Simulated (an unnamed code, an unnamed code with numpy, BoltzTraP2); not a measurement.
# TlCl: band edges, effective masses and transport, part 3 of 4

Wanted: the gap, valleys, effective masses and constant-relaxation-time transport of TlCl.

unnamed code; DFT LDA, scalar-relativistic, plane waves, PAW.

So far. Step 6 (Bands over the whole zone): The path shows a direct gap of 1.92 eV (valence top between T and Y, conduction bottom between T and Y). Step 9 (Effective masses): The refined gap is 1.922 eV, 152 meV under the value on the ground-state mesh, which misses an extremum. Spin–orbit coupling is left out, and with these heavy atoms it can move the edges and change the masses.

### 10. Transport from the interpolated bands

The bands are interpolated by star functions and summed on a fine mesh. With rigid bands and one relaxation time τ, the Seebeck coefficient is free of τ and the conductivities scale with it.

This step: DFT LDA, scalar-relativistic, plane waves, PAW (unnamed code with numpy post-processing).

This step gave:

* hole density-of-states mass at 300 K: 1.01 m_e, all valleys
* electron density-of-states mass at 300 K: 0.78 m_e, all valleys; rough where light
* gap used: 1.922 eV

Rigid bands, constant relaxation time; rows that the mesh does not resolve are left out. Transport, by row, the first 40 of 48 rows:

| T (K) | doping (cm^-3, + holes) | mu - E_VBM (eV) | S x (uV/K) | S y (uV/K) | S z (uV/K) | sigma/tau x (1/(Ω m s)) | sigma/tau y (1/(Ω m s)) | sigma/tau z (1/(Ω m s)) | kappa_e/tau x (W/(m K s)) | kappa_e/tau y (W/(m K s)) | kappa_e/tau z (W/(m K s)) | S² sigma/tau x (W/(m K² s)) | S² sigma/tau y (W/(m K² s)) | S² sigma/tau z (W/(m K² s)) | R_H, B along z (cm³/C) | Lorenz number (1e-8 V²/K²) | conductivity mass (m_e) | minority/majority carriers | mean S with tau ~ 1/DOS (uV/K) |
| --- | --- | --- | --- | --- | --- | --- | --- | --- | --- | --- | --- | --- | --- | --- | --- | --- | --- | --- | --- |
| 300 | -1.00e21 | 2.365 | -25.3 | -25 | -23.3 | 7.16e19 | 6.56e19 | 8.30e19 | 5.22e14 | 4.74e14 | 6.21e14 | 4.56e10 | 4.10e10 | 4.52e10 | -0.00609 | 2.45 | 0.384 | 4.80e-42 | -3.6 |
| 300 | -3.00e20 | 2.141 | -48.6 | -48.5 | -44 | 2.53e19 | 2.33e19 | 3.40e19 | 1.77e14 | 1.63e14 | 2.35e14 | 5.97e10 | 5.48e10 | 6.58e10 | -0.0208 | 2.32 | 0.307 | 9.20e-38 | -23.8 |
| 300 | -1.00e20 | 2.027 | -91.9 | -91.9 | -85.3 | 8.98e18 | 8.29e18 | 1.31e19 | 5.90e13 | 5.45e13 | 8.55e13 | 7.59e10 | 7.00e10 | 9.51e10 | -0.0624 | 2.18 | 0.278 | 2.20e-35 | -54.3 |
| 300 | -3.00e19 | 1.958 | -164.4 | -163.6 | -150.5 | 2.76e18 | 2.56e18 | 4.41e18 | 1.72e13 | 1.60e13 | 2.70e13 | 7.46e10 | 6.84e10 | 9.99e10 | -0.208 | 2.06 | 0.261 | 1.10e-33 | -101 |
| 300 | -1.00e19 | 1.916 | -244 | -242.5 | -225.5 | 9.23e17 | 8.60e17 | 1.57e18 | 5.75e12 | 5.36e12 | 9.45e12 | 5.49e10 | 5.06e10 | 8.00e10 | -0.625 | 2.04 | 0.252 | 1.70e-32 | -160 |
| 300 | -3.00e18 | 1.879 | -340 | -338.2 | -319.4 | 2.77e17 | 2.59e17 | 4.89e17 | 1.74e12 | 1.63e12 | 2.90e12 | 3.20e10 | 2.96e10 | 4.99e10 | -2.08 | 2.04 | 0.248 | 2.30e-31 | -246.8 |
| 300 | -1.00e18 | 1.849 | -432 | -430.2 | -410.8 | 9.23e16 | 8.64e16 | 1.65e17 | 5.83e11 | 5.45e11 | 9.75e11 | 1.72e10 | 1.60e10 | 2.78e10 | -6.25 | 2.04 | 0.246 | 2.20e-30 | -336 |
| 300 | -1.00e17 | 1.789 | -629.2 | -627.3 | -607.7 | 9.23e15 | 8.64e15 | 1.66e16 | 5.84e10 | 5.46e10 | 9.79e10 | 3.65e9 | 3.40e9 | 6.12e9 | -62.5 | 2.04 | 0.245 | 2.20e-28 | -531.9 |
| 300 | 1.00e17 | 0.1431 | 641.3 | 633 | 633.2 | 5.01e15 | 3.70e15 | 1.48e16 | 2.96e10 | 1.99e10 | 7.95e10 | 2.06e9 | 1.48e9 | 5.93e9 | 62.5 | 1.83 | 0.36 | 2.20e-28 | 580.4 |
| 300 | 1.00e18 | 0.0829 | 443.6 | 435.2 | 435.4 | 5.01e16 | 3.69e16 | 1.48e17 | 2.96e11 | 1.99e11 | 7.96e11 | 9.85e9 | 6.99e9 | 2.80e10 | 6.25 | 1.83 | 0.36 | 2.20e-30 | 382.9 |
| 300 | 3.00e18 | 0.0532 | 350.3 | 341.8 | 342 | 1.50e17 | 1.10e17 | 4.42e17 | 8.93e11 | 6.00e11 | 2.40e12 | 1.84e10 | 1.29e10 | 5.17e10 | 2.08 | 1.85 | 0.361 | 2.30e-31 | 290.3 |
| 300 | 1.00e19 | 0.0176 | 251.4 | 242.5 | 242.6 | 4.98e17 | 3.64e17 | 1.46e18 | 3.03e12 | 2.02e12 | 8.07e12 | 3.15e10 | 2.14e10 | 8.57e10 | 0.625 | 1.89 | 0.365 | 1.80e-32 | 193 |
| 300 | 3.00e19 | -0.0229 | 169.1 | 159.3 | 159.1 | 1.48e18 | 1.06e18 | 4.23e18 | 9.40e12 | 6.17e12 | 2.47e13 | 4.24e10 | 2.68e10 | 1.07e11 | 0.208 | 1.98 | 0.375 | 1.20e-33 | 113.8 |
| 300 | 1.00e20 | -0.0901 | 98.8 | 87.1 | 86.9 | 4.81e18 | 3.18e18 | 1.27e19 | 3.35e13 | 2.07e13 | 8.31e13 | 4.70e10 | 2.41e10 | 9.61e10 | 0.062 | 2.21 | 0.408 | 2.70e-35 | 46.1 |
| 300 | 3.00e20 | -0.1873 | 68.3 | 54 | 54.1 | 1.35e19 | 7.63e18 | 3.04e19 | 1.04e14 | 5.52e13 | 2.26e14 | 6.29e10 | 2.22e10 | 8.91e10 | 0.0202 | 2.49 | 0.492 | 2.10e-37 | -1.4 |
| 300 | 1.00e21 | -0.316 | 56.1 | 32.1 | 49.4 | 3.96e19 | 1.66e19 | 7.20e19 | 2.92e14 | 1.15e14 | 5.48e14 | 1.25e11 | 1.71e10 | 1.76e11 | 0.00518 | 2.48 | 0.659 | 4.40e-40 | -1 |
| 600 | -1.00e21 | 2.356 | -50.3 | -48.8 | -46.9 | 7.06e19 | 6.44e19 | 8.32e19 | 9.94e14 | 8.98e14 | 1.22e15 | 1.79e11 | 1.53e11 | 1.83e11 | -0.00606 | 2.38 | 0.388 | 9.70e-22 | -11.9 |
| 600 | -3.00e20 | 2.129 | -93.7 | -93.2 | -85.3 | 2.47e19 | 2.27e19 | 3.26e19 | 3.23e14 | 2.96e14 | 4.17e14 | 2.16e11 | 1.97e11 | 2.37e11 | -0.0208 | 2.16 | 0.317 | 2.60e-19 | -49.3 |
| 600 | -1.00e20 | 2.005 | -159.1 | -158.7 | -148.5 | 8.70e18 | 8.02e18 | 1.23e19 | 1.06e14 | 9.72e13 | 1.45e14 | 2.20e11 | 2.02e11 | 2.72e11 | -0.0625 | 2 | 0.291 | 8.60e-18 | -103.6 |
| 600 | -3.00e19 | 1.915 | -248.9 | -248.3 | -235.2 | 2.66e18 | 2.46e18 | 3.96e18 | 3.11e13 | 2.88e13 | 4.45e13 | 1.65e11 | 1.52e11 | 2.19e11 | -0.208 | 1.91 | 0.279 | 1.60e-16 | -179.5 |
| 600 | -1.00e19 | 1.85 | -338.6 | -337.9 | -323.3 | 8.93e17 | 8.27e17 | 1.36e18 | 1.03e13 | 9.57e12 | 1.50e13 | 1.02e11 | 9.44e10 | 1.42e11 | -0.625 | 1.89 | 0.275 | 1.70e-15 | -262 |
| 600 | -3.00e18 | 1.784 | -440.5 | -439.6 | -424.4 | 2.68e17 | 2.49e17 | 4.12e17 | 3.10e12 | 2.87e12 | 4.54e12 | 5.21e10 | 4.81e10 | 7.43e10 | -2.08 | 1.88 | 0.273 | 2.00e-14 | -360.7 |
| 600 | -1.00e18 | 1.727 | -534.6 | -533.7 | -518.3 | 8.96e16 | 8.30e16 | 1.38e17 | 1.03e12 | 9.57e11 | 1.52e12 | 2.56e10 | 2.36e10 | 3.70e10 | -6.25 | 1.88 | 0.272 | 1.90e-13 | -453.8 |
| 600 | -1.00e17 | 1.607 | -732.8 | -731.9 | -716.4 | 8.96e15 | 8.30e15 | 1.38e16 | 1.03e11 | 9.57e10 | 1.52e11 | 4.81e9 | 4.45e9 | 7.09e9 | -62.5 | 1.88 | 0.272 | 1.90e-11 | -651.5 |
| 600 | 1.00e17 | 0.3302 | 757.6 | 733.8 | 736.3 | 4.75e15 | 3.12e15 | 1.25e16 | 6.77e10 | 3.46e10 | 1.49e11 | 2.72e9 | 1.68e9 | 6.79e9 | 62.4 | 2.05 | 0.415 | 1.90e-11 | 668.3 |
| 600 | 1.00e18 | 0.2108 | 559.4 | 535.6 | 538.1 | 4.74e16 | 3.11e16 | 1.25e17 | 6.77e11 | 3.46e11 | 1.49e12 | 1.48e10 | 8.93e9 | 3.62e10 | 6.24 | 2.06 | 0.415 | 1.90e-13 | 470.2 |
| 600 | 3.00e18 | 0.1533 | 465.4 | 441.5 | 444 | 1.42e17 | 9.31e16 | 3.74e17 | 2.03e12 | 1.04e12 | 4.48e12 | 3.08e10 | 1.81e10 | 7.38e10 | 2.08 | 2.06 | 0.416 | 2.00e-14 | 376 |
| 600 | 1.00e19 | 0.0885 | 363.9 | 339.7 | 342.3 | 4.73e17 | 3.08e17 | 1.24e18 | 6.81e12 | 3.46e12 | 1.50e13 | 6.26e10 | 3.55e10 | 1.45e11 | 0.624 | 2.08 | 0.419 | 1.80e-15 | 274.2 |
| 600 | 3.00e19 | 0.0247 | 275.5 | 250.3 | 253.4 | 1.41e18 | 8.99e17 | 3.62e18 | 2.06e13 | 1.03e13 | 4.50e13 | 1.07e11 | 5.63e10 | 2.32e11 | 0.207 | 2.14 | 0.428 | 1.70e-16 | 184.4 |
| 600 | 1.00e20 | -0.0591 | 191.5 | 163.7 | 168.2 | 4.58e18 | 2.75e18 | 1.11e19 | 6.99e13 | 3.36e13 | 1.50e14 | 1.68e11 | 7.38e10 | 3.15e11 | 0.0618 | 2.29 | 0.458 | 1.00e-17 | 94.6 |
| 600 | 3.00e20 | -0.1593 | 139 | 106.7 | 116.6 | 1.29e19 | 6.81e18 | 2.80e19 | 2.02e14 | 8.85e13 | 4.15e14 | 2.50e11 | 7.75e10 | 3.80e11 | 0.0199 | 2.46 | 0.531 | 4.80e-19 | 28.7 |
| 600 | 1.00e21 | -0.2974 | 99.7 | 65 | 88.1 | 3.86e19 | 1.53e19 | 7.09e19 | 5.37e14 | 2.03e14 | 1.00e15 | 3.83e11 | 6.46e10 | 5.50e11 | 0.00512 | 2.33 | 0.678 | 1.00e-20 | 5.7 |
| 900 | -1.00e21 | 2.341 | -74.2 | -73.1 | -71 | 6.90e19 | 6.27e19 | 8.22e19 | 1.39e15 | 1.29e15 | 1.74e15 | 3.80e11 | 3.35e11 | 4.15e11 | -0.00601 | 2.29 | 0.395 | 9.40e-15 | -23.9 |
| 900 | -3.00e20 | 2.107 | -132.4 | -131.6 | -122.5 | 2.38e19 | 2.19e19 | 3.09e19 | 4.46e14 | 4.08e14 | 5.71e14 | 4.18e11 | 3.79e11 | 4.64e11 | -0.0208 | 2.07 | 0.331 | 6.40e-13 | -74.9 |
| 900 | -1.00e20 | 1.968 | -207.8 | -207.1 | -195.8 | 8.35e18 | 7.69e18 | 1.14e19 | 1.47e14 | 1.35e14 | 1.94e14 | 3.61e11 | 3.30e11 | 4.38e11 | -0.0626 | 1.93 | 0.308 | 1.20e-11 | -143.2 |
| 900 | -3.00e19 | 1.853 | -303.4 | -302.7 | -289.8 | 2.55e18 | 2.35e18 | 3.60e18 | 4.39e13 | 4.03e13 | 5.90e13 | 2.35e11 | 2.16e11 | 3.02e11 | -0.209 | 1.87 | 0.298 | 1.70e-10 | -232.1 |
| 900 | -1.00e19 | 1.762 | -395.5 | -394.7 | -381.2 | 8.55e17 | 7.89e17 | 1.22e18 | 1.46e13 | 1.34e13 | 1.98e13 | 1.34e11 | 1.23e11 | 1.77e11 | -0.626 | 1.85 | 0.295 | 1.70e-9 | -321.2 |
| 900 | -3.00e18 | 1.666 | -498.4 | -497.5 | -483.8 | 2.57e17 | 2.37e17 | 3.68e17 | 4.37e12 | 4.02e12 | 5.94e12 | 6.38e10 | 5.87e10 | 8.61e10 | -2.09 | 1.85 | 0.294 | 1.90e-8 | -422.9 |
| 900 | -1.00e18 | 1.58 | -592.8 | -591.9 | -578.1 | 8.57e16 | 7.91e16 | 1.23e17 | 1.46e12 | 1.34e12 | 1.98e12 | 3.01e10 | 2.77e10 | 4.11e10 | -6.26 | 1.85 | 0.294 | 1.70e-7 | -516.9 |
| 900 | -1.00e17 | 1.401 | -791 | -790.2 | -776.3 | 8.58e15 | 7.92e15 | 1.23e16 | 1.46e11 | 1.34e11 | 1.99e11 | 5.37e9 | 4.94e9 | 7.41e9 | -62.6 | 1.85 | 0.294 | 1.70e-5 | -715 |

Mean of the diagonal. Seebeck coefficient against p-type doping:

```csv
p-type doping (cm^-3),300 K (μV/K),600 K (μV/K),900 K (μV/K)
1.0e17,636,742,824
1.0e18,438,544,625
3.0e18,345,450,531
1.0e19,246,349,429
3.0e19,162,260,338
1.0e20,90.9,174,245
3.0e20,58.8,121,176
1.0e21,45.9,84.3,119
```

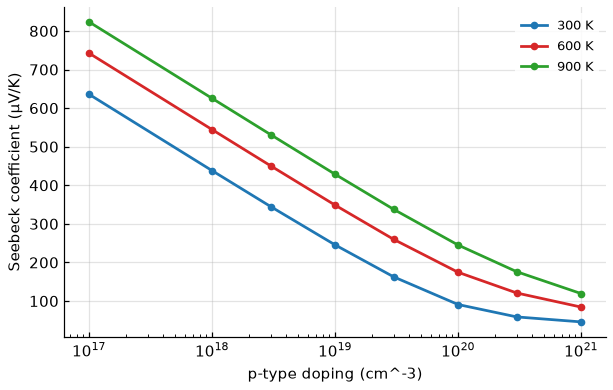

Seebeck coefficient against p-type doping.

Density of states against energy, zero at the valence-band maximum; read off at these points:

| energy (eV) | density of states (states/eV/cell) |
| --- | --- |
| -1.500 | 1.95 |
| -1.250 | 2.56 |
| -1.000 | 3.67 |
| -0.820 | 4.77 |
| -0.750 | 4.5 |
| -0.500 | 1.51 |
| -0.250 | 0.514 |
| 0.000 | 0.047 |
| 0.250 | 0 |
| 0.500 | 0 |
| 0.750 | 0 |
| 1.000 | 0 |
| 1.250 | 0 |
| 1.500 | 0 |
| 1.750 | 0 |
| 2.000 | 0.117 |
| 2.250 | 0.320 |
| 2.500 | 0.665 |
| 2.750 | 0.988 |
| 3.000 | 1.65 |
| 3.250 | 2.59 |

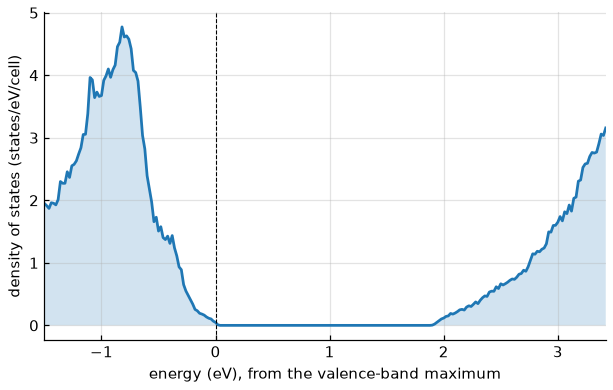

Density of states against energy.

Settings: bands on 14×14×12 points, 2392 star functions (5 a point), sums on 88×88×72; no shift of the gap.

The thermal density-of-states mass of electrons, 0.78 mₑ, differs from 0.41 mₑ from the curvature and the valley count: further valleys within a few kT add their states.

### 11. The same bands in BoltzTraP2

A public code on the same bands checks the own sums.

This step: DFT LDA, scalar-relativistic, plane waves, PAW; rigid bands, constant relaxation time (BoltzTraP2 26.3.1).

Command:

```
btp2 -vv -n 2 interpolate -m 5 -e -0.2 -E 0.2 boltztrap.boltztrap
btp2 -vv -n 2 integrate interpolation.bt2 300:1000:300
```

Numbers of over 12 decimals in the logs are rounded to 6 here.

The program printed:

```text
[... loader messages cut ...]
INFO    │ successfully loaded a VASP calculation
INFO    │ Fermi energy: 0.240990
INFO    │ Number of independent second-order linear response tensors: 3
INFO    │ Nvalence (before BANDANA) = 40.0
INFO    │ BANDANA output
INFO    │ 12 -0.019840 0.041592 True
INFO    │ 13 -0.011697 0.067712 True
INFO    │ 14 0.068965 0.137170 True
INFO    │ 15 0.068965 0.137170 True
INFO    │ 16 0.091747 0.141042 True
INFO    │ 17 0.091747 0.141057 True
INFO    │ 18 0.127891 0.195324 True
INFO    │ 19 0.141652 0.204763 True
INFO    │ 20 0.277217 0.380196 True
INFO    │ 21 0.291813 0.406996 True
INFO    │ 22 0.328912 0.436704 True
INFO    │ 23 0.345255 0.448529 True
INFO    │ 24 0.405627 0.479664 True
INFO    │ 25 0.416610 0.494043 True
INFO    │ Nvalence (after BANDANA chops off low and high lying bands) = 16.0
INFO    │ there are 399 irreducible k points in the input
INFO    │ 1995 irreducible k points have been requested
INFO    │ 8 unique rotations
INFO    │ 15960 total k points in the sphere
INFO    │ 2255 irreducible k points have been generated
INFO    │ the interpolation took 0.321 s
INFO    │ about to save the results to <dir>
INFO    │ saving the results took 0.129 s
INFO    │ successfully loaded a BT2 calculation
INFO    │ Fermi energy: 0.240990
INFO    │ sucessfully loaded interpolation.bt2
INFO    │ rebuilding the bands took 0.536 s
INFO    │ computing the DOS took 0.278 s
INFO    │ smoothing the DOS took 0.000603 s
INFO    │ Temperatures: [300. 600. 900.]
INFO    │ Fermi level from DFT: 0.240990
INFO    │ Refined Fermi level: 0.241237
INFO    │ Intrinsic chemical potential for each T: [0.2412368 0.2412368 0.2412368]
INFO    │ Chemical potentials: [0.00647813 0.00695287 0.00742761 0.00790234 0.00837708 0.00885182
INFO    │  ...
INFO    │ computing the FD moments took 0.306 s
INFO    │ trace output file: interpolation.trace
INFO    │ conductivity/seebeck output file: interpolation.condtens
INFO    │ Hall coefficient output file: interpolation.halltens
INFO    │ JSON output file: interpolation.btj
```

Wall time 4.7 s (2 threads of Intel Xeon Platinum 8559C (Emerald Rapids), shared host); peak memory 0.82 GiB; 5.5 s of CPU time.

(Part 3 of 4 ends here.)

[Launcher and loader lines and one remark on files are left out of these logs.]

[Logs are printed without paths, hosts, clocks, repeated set-up lines and the standing remarks that a program may print on its own settings, such as how far it seeks lower states.]

[Hosts, paths, dates, database ids (printed as entryN), source tags and the programs' standing remarks are cut or masked in the printed files.]
